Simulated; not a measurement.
# BP+ (quartet): correlated methods under varied settings at distance B1–P2 = 6.360 Å

Aim: run BP+ (quartet) at one geometry under a spread of methods and options, and see what each costs and gives.

Program: an electronic-structure code, Gaussian basis. Level of theory: the settings change from run to run. These are calculated values, not measurements.

15 further runs of the same task are left out: 9 that didn't finish, 6 set aside as unsound or not needed. Runs told in other sessions of the task aren't counted.

## Step 1: What is computed

The geometry derives from a PBE0/def2-TZVP stationary point (not a proven minimum). One bond is set to the value named and the two fragments are kept rigid.

2 atoms, charge 1, spin multiplicity 4.

Atoms are counted from 1 here; the program's logs count them from 0.

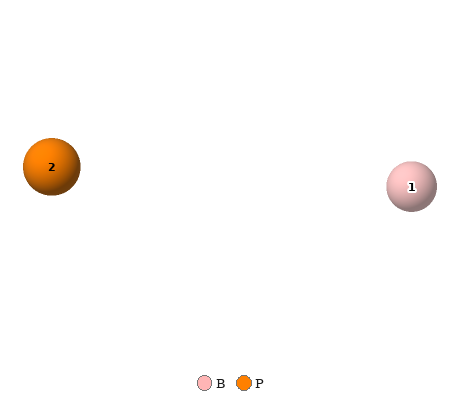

The geometry (boron pink, phosphorus orange); atoms are numbered from 1 in the order of the file.

Geometry (Å):

```
atom   x (Å)   y (Å)   z (Å)
  B1  0.0000  0.0000  0.0000
  P2  0.0000  0.0000  6.3600
```

## Step 2: CCSDT(Q) on UHF/STO-3G

in.yaml reads:

```yaml
crystal:
  periodic: [false, false, false]
  atoms:
    - {symbol: B, position_ang: [0.000000, 0.000000, 0.000000]}
    - {symbol: P, position_ang: [0.000000, 0.000000, 6.360000]}
basis:
  gaussian: {orbitals: STO-3G}
total_charge: 1
magnetization: {spin_polarized: true, initial_magnetization: 3}
correlation: {method: ccsdt_q, electrons: outside_noble_gas}
scf: {omitted_lower_state_checks: [cluster_reference]}
```

Started as:

```bash
> dft run in.yaml --threads 1 --pin off --events-out ev --progress --plain --max-ram 2393MiB
```

The program printed:

```text
Functional definition: HF
  name "HF"
  cite "Fock, Z. Phys. 61, 126 (1930) doi:10.1007/BF01340294"
  parent pbe
  exchange = exact_x
  correlation = 0
these checks for a lower state are left out or cut short: cluster_reference
189 factors; integrals over basis functions are off by at most 2.2e-8 eV
mean field evaluation 1: about -9818.3321 eV, gradient 1.8e0 eV
mean field evaluation 2: about -9818.3321 eV, gradient 1.8e0 eV
mean field evaluation 4: about -9818.3408 eV, gradient 2.3e-1 eV
mean field evaluation 8: about -9818.3416 eV, gradient 3.0e-6 eV
mean field evaluation 16: about -9817.2599 eV, gradient 4.9e0 eV
mean field evaluation 32: about -9818.3398 eV, gradient 5.7e-2 eV
mean field -9818.34156591 eV, -360.8173974364 hartree, gradient 3.0e-6 eV, S^2 3.750000; 6 other end points of the search recorded, 0 dependent functions left out
6 core orbitals not correlated: weight in the atoms' cores, before any rotation towards them, 1.000 or more for the frozen orbitals, at most 0.000 for the correlated occupied ones
reference -9818.34156591 eV, -360.8173974364 hartree; 5, 2 occupied and 3, 6 virtual orbitals, 189 factors
second order -0.80024168 eV of doubles, -0.00000000 eV of singles
cycle   1  -1.23395134 eV  change   -4.3e-1 eV  update   8.2e-2
cycle   2  -1.68002851 eV  change   -4.5e-1 eV  update   4.1e-2
cycle   3  -1.64128723 eV  change    3.9e-2 eV  update   2.1e-3
cycle   4  -1.65191356 eV  change   -1.1e-2 eV  update   1.8e-3
cycle   5  -1.67599343 eV  change   -2.4e-2 eV  update   7.1e-4
cycle   6  -1.67099636 eV  change    5.0e-3 eV  update   1.7e-3
cycle   7  -1.65654419 eV  change    1.4e-2 eV  update   1.2e-3
cycle   8  -1.65807482 eV  change   -1.5e-3 eV  update   2.5e-4
cycle   9  -1.65919831 eV  change   -1.1e-3 eV  update   9.8e-5
cycle  10  -1.65906579 eV  change    1.3e-4 eV  update   1.7e-5
cycle  11  -1.65905924 eV  change    6.5e-6 eV  update   5.0e-5
cycle  12  -1.65905947 eV  change   -2.3e-7 eV  update   2.9e-5
cycle  13  -1.65905962 eV  change   -1.5e-7 eV  update   6.5e-5
cycle  14  -1.65905959 eV  change    3.7e-8 eV  update   2.4e-4
cycle  15  -1.65905958 eV  change    7.0e-9 eV  update   4.1e-5
cycle  16  -1.65905958 eV  change    5.0e-9 eV  update   7.0e-5
cycle  17  -1.65905955 eV  change    2.1e-8 eV  update   4.4e-5
cycle  18  -1.65905955 eV  change    3.7e-9 eV  update   6.4e-5
cycle  19  -1.65905956 eV  change   -1.2e-8 eV  update   6.0e-5
cycle  20  -1.65905956 eV  change    6.6e-9 eV  update   2.3e-5
cycle  21  -1.65905955 eV  change    6.2e-9 eV  update   1.0e-5
cycle  22  -1.65905955 eV  change   -2.5e-9 eV  update   1.7e-5
cycle  23  -1.65905955 eV  change  -9.9e-10 eV  update   3.0e-5
cycle  24  -1.65905955 eV  change   -1.2e-9 eV  update   5.6e-5
cycle  25  -1.65905955 eV  change   6.6e-10 eV  update   4.2e-5
cycle  26  -1.65905955 eV  change  -1.6e-10 eV  update   3.6e-5
cycle  27  -1.65905955 eV  change   3.6e-11 eV  update   1.8e-6
cycle  28  -1.65905955 eV  change   5.4e-11 eV  update   2.4e-6
cycle  29  -1.65905955 eV  change   5.5e-11 eV  update   3.3e-6
cycle  30  -1.65905955 eV  change  -6.8e-13 eV  update   3.0e-6
cycle  31  -1.65905955 eV  change  -7.5e-10 eV  update   8.0e-7
perturbative correction 0.00000000 eV, 0.0000000000 hartree
Total energy: -9820.00062547 eV, -360.8783667505 hartree
Checks for a lower state left out: cluster_reference
```

It took 1.1 s on 1 thread of Intel Xeon at 2.80GHz, shared host.

From the report: ⟨S²⟩ of the determinant 3.750 (pure quartet: 3.75); correlation -1.6591 eV; T1 0.000; largest double amplitude 0.18.

## Step 3: CCSD on ROHF/cc-pVTZ-DK

in.yaml reads:

```yaml
crystal:
  periodic: [false, false, false]
  atoms:
    - {symbol: B, position_ang: [0.000000, 0.000000, 0.000000]}
    - {symbol: P, position_ang: [0.000000, 0.000000, 6.360000]}
basis:
  gaussian: {orbitals: cc-pVTZ-DK}
total_charge: 1
magnetization: {spin_polarized: false, initial_magnetization: 3}
correlation: {method: ccsd, electrons: outside_noble_gas, diis_vectors: 2}
scf: {lower_state_search: off}
output: {forces: true}
```

Launched as before.

The program printed:

```text
Functional definition: HF
  name "HF"
  cite "Fock, Z. Phys. 61, 126 (1930) doi:10.1007/BF01340294"
  parent pbe
  exchange = exact_x
  correlation = 0
these checks for a lower state are left out or cut short: starts, cluster_reference, orbital_swaps, neighbouring_geometries, increment
367 factors; integrals over basis functions are off by at most 3.1e-4 eV
mean field evaluation 1: about -9952.9769 eV, gradient 8.1e0 eV
mean field evaluation 2: about -9952.9814 eV, gradient 8.1e0 eV
mean field evaluation 4: about -9953.0410 eV, gradient 6.3e0 eV
mean field evaluation 8: about -9953.1235 eV, gradient 4.9e0 eV
mean field evaluation 16: about -9953.2530 eV, gradient 5.8e-6 eV
mean field -9953.25300501 eV, -365.7753013770 hartree, gradient 5.8e-6 eV, S^2 3.750000; 0 other end points of the search recorded, 0 dependent functions left out
6 core orbitals not correlated: weight in the atoms' cores, before any rotation towards them, 1.000 or more for the frozen orbitals, at most 0.000 for the correlated occupied ones
reference -9953.25300501 eV, -365.7753013770 hartree; 5, 2 occupied and 53, 56 virtual orbitals, 367 factors
second order -3.24354879 eV of doubles, -0.00560417 eV of singles
cycle   1  -3.93941991 eV  change   -6.9e-1 eV  update   8.0e-2
cycle   2  -4.33595843 eV  change   -4.0e-1 eV  update   3.9e-2
cycle   3  -4.37647822 eV  change   -4.1e-2 eV  update   8.4e-3
cycle   4  -4.37740540 eV  change   -9.3e-4 eV  update   9.5e-4
cycle   5  -4.37751333 eV  change   -1.1e-4 eV  update   3.4e-4
cycle   6  -4.37747185 eV  change    4.1e-5 eV  update   3.0e-4
cycle   7  -4.37736997 eV  change    1.0e-4 eV  update   7.6e-5
cycle   8  -4.37730590 eV  change    6.4e-5 eV  update   3.4e-5
cycle   9  -4.37725508 eV  change    5.1e-5 eV  update   1.6e-5
cycle  10  -4.37723591 eV  change    1.9e-5 eV  update   1.4e-5
cycle  11  -4.37723602 eV  change   -1.1e-7 eV  update   9.3e-6
cycle  12  -4.37722927 eV  change    6.8e-6 eV  update   5.5e-6
cycle  13  -4.37722726 eV  change    2.0e-6 eV  update   4.0e-6
cycle  14  -4.37722575 eV  change    1.5e-6 eV  update   3.1e-6
cycle  15  -4.37722441 eV  change    1.3e-6 eV  update   2.1e-6
the calculation of the forces begins
Total energy: -9957.63022942 eV, -365.9361614070 hartree
Relativity: scalar
Atom 0 at     0.000000     0.000000     0.000000 Å, force    -0.000000    -0.000000     0.009414 eV/Å
Atom 1 at     0.000000     0.000000     6.360000 Å, force     0.000000    -0.000000    -0.009414 eV/Å
Dipole moment:    -0.000000    -0.000000    -4.704182 e Å
Checks for a lower state left out: starts, cluster_reference, orbital_swaps, neighbouring_geometries, increment
```

Wall time 3.2 s (1 thread of Intel Xeon at 2.80GHz, shared host).

From the report: correlation -4.3772 eV; T1 0.008; largest double amplitude 0.15.

## Step 4: BCCD on UHF/cc-pVDZ

in.yaml reads:

```yaml
crystal:
  periodic: [false, false, false]
  atoms:
    - {symbol: B, position_ang: [0.000000, 0.000000, 0.000000]}
    - {symbol: P, position_ang: [0.000000, 0.000000, 6.360000]}
basis:
  gaussian: {orbitals: cc-pVDZ}
total_charge: 1
magnetization: {spin_polarized: true, initial_magnetization: 3}
correlation: {method: bccd, electrons: outside_noble_gas}
accuracy: high
```

Same command.

The program printed:

```text
Functional definition: HF
  name "HF"
  cite "Fock, Z. Phys. 61, 126 (1930) doi:10.1007/BF01340294"
  parent pbe
  exchange = exact_x
  correlation = 0
532 factors; integrals over basis functions are off by at most 2.9e-9 eV
mean field evaluation 1: about -9930.1885 eV, gradient 6.9e0 eV
mean field evaluation 2: about -9930.2276 eV, gradient 6.6e0 eV
mean field evaluation 4: about -9930.6255 eV, gradient 3.1e-1 eV
mean field evaluation 8: about -9930.6309 eV, gradient 9.0e-3 eV
mean field evaluation 16: about -9930.6309 eV, gradient 2.3e-6 eV
mean field evaluation 32: about -9930.6198 eV, gradient 1.5e-1 eV
mean field evaluation 64: about -9927.5243 eV, gradient 1.1e1 eV
mean field evaluation 96: about -9928.7707 eV, gradient 1.0e-2 eV
mean field evaluation 128: about -9928.7160 eV, gradient 4.3e-2 eV
mean field evaluation 160: about -9928.2617 eV, gradient 6.9e0 eV
mean field evaluation 192: about -9928.7194 eV, gradient 2.1e0 eV
mean field evaluation 224: about -9928.7220 eV, gradient 1.3e-1 eV
mean field evaluation 256: about -9928.7173 eV, gradient 1.3e-3 eV
mean field -9930.63086886 eV, -364.9439532073 hartree, gradient 2.6e-8 eV, S^2 3.750066; 9 other end points of the search recorded, 0 dependent functions left out
determinant -9930.63086886 eV, -364.9439532073 hartree, with singles and doubles -9934.43487447 eV, -365.0837478349 hartree
determinant -9928.77652406 eV, -364.8758072929 hartree, with singles and doubles -9932.25932998 eV, -365.0037980497 hartree
determinant -9928.77073950 eV, -364.8755947139 hartree, with singles and doubles -9932.26716632 eV, -365.0040860297 hartree
determinant -9928.71726850 eV, -364.8736296910 hartree, with singles and doubles -9932.21829506 eV, -365.0022900441 hartree
determinant -9928.71643175 eV, -364.8735989411 hartree, with singles and doubles -9932.21392217 eV, -365.0021293432 hartree
determinant -9928.71588749 eV, -364.8735789399 hartree, with singles and doubles -9932.21261254 eV, -365.0020812154 hartree
6 core orbitals not correlated: weight in the atoms' cores, before any rotation towards them, 1.000 or more for the frozen orbitals, at most 0.000 for the correlated occupied ones
reference -9930.63086886 eV, -364.9439532073 hartree; 5, 2 occupied and 21, 24 virtual orbitals, 532 factors
second order -2.61212513 eV of doubles, -0.00000000 eV of singles
cycle   1  -3.80414001 eV  change   -1.3e-4 eV  update   1.1e-3
cycle   2  -3.80367001 eV  change    4.7e-4 eV  update   2.5e-4
cycle   3  -3.80355354 eV  change    1.2e-4 eV  update   2.4e-4
cycle   4  -3.80333085 eV  change    2.2e-4 eV  update   6.9e-5
cycle   5  -3.80329769 eV  change    3.3e-5 eV  update   2.4e-5
cycle   6  -3.80329527 eV  change    2.4e-6 eV  update   1.8e-5
cycle   7  -3.80331064 eV  change   -1.5e-5 eV  update   4.2e-6
cycle   8  -3.80331479 eV  change   -4.1e-6 eV  update   1.8e-6
cycle   9  -3.80331655 eV  change   -1.8e-6 eV  update   1.6e-6
cycle  10  -3.80331681 eV  change   -2.5e-7 eV  update   6.5e-7
cycle  11  -3.80331638 eV  change    4.2e-7 eV  update   2.3e-7
cycle  12  -3.80331617 eV  change    2.1e-7 eV  update   1.6e-7
cycle  13  -3.80331603 eV  change    1.4e-7 eV  update   8.3e-8
cycle  14  -3.80331609 eV  change   -5.5e-8 eV  update   3.1e-8
cycle  15  -3.80331628 eV  change   -1.9e-7 eV  update   7.1e-8
cycle  16  -3.80331643 eV  change   -1.5e-7 eV  update   3.5e-8
cycle  17  -3.80331647 eV  change   -3.8e-8 eV  update   2.1e-8
cycle  18  -3.80331649 eV  change   -2.1e-8 eV  update   9.1e-9
cycle  19  -3.80331649 eV  change   1.3e-12 eV  update   4.3e-9
cycle  20  -3.80331649 eV  change   5.9e-10 eV  update   3.0e-9
cycle  21  -3.80331649 eV  change    1.3e-9 eV  update   1.7e-9
cycle  22  -3.80331649 eV  change   3.7e-10 eV  update  9.0e-10
cycle  23  -3.80331649 eV  change  -8.1e-10 eV  update  5.0e-10
cycle  24  -3.80331649 eV  change   6.6e-11 eV  update  3.1e-10
Total energy: -9934.43418535 eV, -365.0837225103 hartree
```

It took 2.1 s on 1 thread of Intel Xeon at 2.80GHz, shared host.

From the report: ⟨S²⟩ of the determinant 3.750 (pure quartet: 3.75); correlation -3.8033 eV; largest double amplitude 0.15.

## Step 5: MRCISD+Q(relaxed)(7,6)/STO-3G

in.yaml reads:

```yaml
crystal:
  periodic: [false, false, false]
  atoms:
    - {symbol: B, position_ang: [0.000000, 0.000000, 0.000000]}
    - {symbol: P, position_ang: [0.000000, 0.000000, 6.360000]}
basis:
  gaussian: {orbitals: STO-3G}
total_charge: 1
magnetization: {spin_polarized: false, initial_magnetization: 3}
correlation: {method: fic_mrcisd_q_relaxed, electrons: outside_noble_gas, active_space: {window: {electrons: 7, orbitals: 6}}}
accuracy: high
```

The command is unchanged.

The program printed:

```text
Functional definition: HF
  name "HF"
  cite "Fock, Z. Phys. 61, 126 (1930) doi:10.1007/BF01340294"
  parent pbe
  exchange = exact_x
  correlation = 0
189 factors; integrals over basis functions are off by at most 4.5e-9 eV
mean field evaluation 1: about -9818.3317 eV, gradient 1.6e0 eV
mean field evaluation 2: about -9818.3329 eV, gradient 1.6e0 eV
mean field evaluation 4: about -9818.3383 eV, gradient 8.1e-1 eV
mean field evaluation 8: about -9753.0956 eV, gradient 1.2e1 eV
mean field evaluation 16: about -9817.4442 eV, gradient 4.8e0 eV
mean field -9818.34156592 eV, -360.8173974365 hartree, gradient 9.5e-8 eV, S^2 3.750000; 4 other end points of the search recorded, 0 dependent functions left out
reference -9818.34156592 eV, -360.8173974365 hartree; 11, 8 occupied and 3, 6 virtual orbitals, 189 factors
state -9818.99975726 eV, -360.8415855223 hartree
contracted CI cycle   1: correlation 0.00000000 eV, 0.0000000000 hartree, residual 3.99e0 eV
contracted CI cycle   2: correlation -0.98443705 eV, -0.0361773944 hartree, residual 5.07e-1 eV
contracted CI cycle   3: correlation -1.00066413 eV, -0.0367737286 hartree, residual 3.63e-2 eV
contracted CI cycle   4: correlation -1.00071728 eV, -0.0367756816 hartree, residual 9.95e-3 eV
contracted CI cycle   5: correlation -1.00072226 eV, -0.0367758649 hartree, residual 3.24e-3 eV
contracted CI cycle   6: correlation -1.00072270 eV, -0.0367758808 hartree, residual 3.68e-4 eV
contracted CI cycle   7: correlation -1.00072270 eV, -0.0367758810 hartree, residual 5.91e-5 eV
contracted CI cycle   8: correlation -1.00072270 eV, -0.0367758810 hartree, residual 3.20e-5 eV
state -9818.99975726 eV, -360.8415855223 hartree; corrected -9820.06342902 eV, -360.8806747384 hartree
Total energy: -9820.06342902 eV, -360.8806747384 hartree
```

It took 0.66 s on 1 thread of Intel Xeon at 2.80GHz, shared host.

From the report: 32 determinants; active occupations 2.00, 1.91, 1.00, 1.00, 1.00, 0.09.

## Step 6: BCCD on ROHF/6-31G*

in.yaml reads:

```yaml
crystal:
  periodic: [false, false, false]
  atoms:
    - {symbol: B, position_ang: [0.000000, 0.000000, 0.000000]}
    - {symbol: P, position_ang: [0.000000, 0.000000, 6.360000]}
basis:
  gaussian: {orbitals: "6-31G*"}
total_charge: 1
magnetization: {spin_polarized: false, initial_magnetization: 3}
correlation: {method: bccd, electrons: valence, diis_vectors: 4}
accuracy: high
```

Same command.

The program printed:

```text
Functional definition: HF
  name "HF"
  cite "Fock, Z. Phys. 61, 126 (1930) doi:10.1007/BF01340294"
  parent pbe
  exchange = exact_x
  correlation = 0
475 factors; integrals over basis functions are off by at most 3.8e-9 eV
mean field evaluation 1: about -9929.8273 eV, gradient 7.8e0 eV
mean field evaluation 2: about -9929.8296 eV, gradient 7.8e0 eV
mean field evaluation 4: about -9929.8877 eV, gradient 6.4e0 eV
mean field evaluation 8: about -9875.3095 eV, gradient 4.1e1 eV
mean field evaluation 16: about -9930.0983 eV, gradient 4.9e-9 eV
mean field evaluation 32: about -9926.7959 eV, gradient 1.3e1 eV
mean field evaluation 64: about -9927.8006 eV, gradient 9.3e-3 eV
mean field -9930.09829971 eV, -364.9243816519 hartree, gradient 2.5e-8 eV, S^2 3.750000; 3 other end points of the search recorded, 0 dependent functions left out
mean field evaluation 96: about -9929.6695 eV, gradient 7.2e0 eV
mean field evaluation 128: about -9930.1020 eV, gradient 6.7e-2 eV
determinant -9930.09829971 eV, -364.9243816519 hartree, with singles and doubles -9933.78663531 eV, -365.0599254852 hartree
determinant -9927.85639339 eV, -364.8419931145 hartree, with singles and doubles -9931.38583397 eV, -364.9716976632 hartree
determinant -9927.85078127 eV, -364.8417868727 hartree, with singles and doubles -9931.38532266 eV, -364.9716788730 hartree
determinant -9927.80059275 eV, -364.8399424788 hartree, with singles and doubles -9931.33960176 eV, -364.9699986608 hartree
6 core orbitals not correlated: weight in the atoms' cores, before any rotation towards them, 1.000 or more for the frozen orbitals, at most 0.000 for the correlated occupied ones
reference -9930.09829971 eV, -364.9243816519 hartree; 5, 2 occupied and 23, 26 virtual orbitals, 475 factors
second order -2.46742786 eV of doubles, -0.00465116 eV of singles
cycle   1  -3.58777941 eV  change   -3.4e-2 eV  update   1.9e-2
cycle   2  -3.58245094 eV  change    5.3e-3 eV  update   3.0e-3
cycle   3  -3.58671888 eV  change   -4.3e-3 eV  update   1.1e-3
cycle   4  -3.58749255 eV  change   -7.7e-4 eV  update   4.4e-4
cycle   5  -3.58820078 eV  change   -7.1e-4 eV  update   2.3e-4
cycle   6  -3.58837934 eV  change   -1.8e-4 eV  update   4.5e-5
cycle   7  -3.58840821 eV  change   -2.9e-5 eV  update   2.3e-5
cycle   8  -3.58842262 eV  change   -1.4e-5 eV  update   1.8e-5
cycle   9  -3.58842068 eV  change    1.9e-6 eV  update   8.0e-6
cycle  10  -3.58841141 eV  change    9.3e-6 eV  update   2.7e-6
cycle  11  -3.58841121 eV  change    2.0e-7 eV  update   2.2e-6
cycle  12  -3.58841099 eV  change    2.2e-7 eV  update   1.0e-6
cycle  13  -3.58841117 eV  change   -1.9e-7 eV  update   3.5e-7
cycle  14  -3.58841138 eV  change   -2.1e-7 eV  update   2.3e-7
cycle  15  -3.58841171 eV  change   -3.3e-7 eV  update   1.4e-7
cycle  16  -3.58841177 eV  change   -6.1e-8 eV  update   7.1e-8
cycle  17  -3.58841178 eV  change   -1.1e-8 eV  update   4.8e-8
cycle  18  -3.58841173 eV  change    5.9e-8 eV  update   3.3e-8
cycle  19  -3.58841205 eV  change   -3.2e-7 eV  update   6.8e-8
cycle  20  -3.58841227 eV  change   -2.2e-7 eV  update   3.5e-8
cycle  21  -3.58841228 eV  change   -1.0e-8 eV  update   2.0e-8
cycle  22  -3.58841230 eV  change   -1.6e-8 eV  update   1.1e-8
cycle  23  -3.58841230 eV  change   -8.1e-9 eV  update   6.4e-9
cycle  24  -3.58841230 eV  change  -2.1e-10 eV  update   3.9e-9
cycle  25  -3.58841231 eV  change  -9.3e-10 eV  update   2.8e-9
cycle  26  -3.58841230 eV  change    2.6e-9 eV  update   1.0e-9
cycle  27  -3.58841230 eV  change    1.5e-9 eV  update  6.0e-10
cycle  28  -3.58841230 eV  change   8.2e-10 eV  update  4.5e-10
cycle  29  -3.58841230 eV  change   5.5e-10 eV  update  2.4e-10
cycle  30  -3.58841230 eV  change   1.9e-10 eV  update  1.2e-10
Total energy: -9933.68671201 eV, -365.0562533716 hartree
```

It took 1.7 s on 1 thread of Intel Xeon at 2.80GHz, shared host.

From the report: correlation -3.5884 eV; largest double amplitude 0.16.

(Part 1 of 2 ends here.)
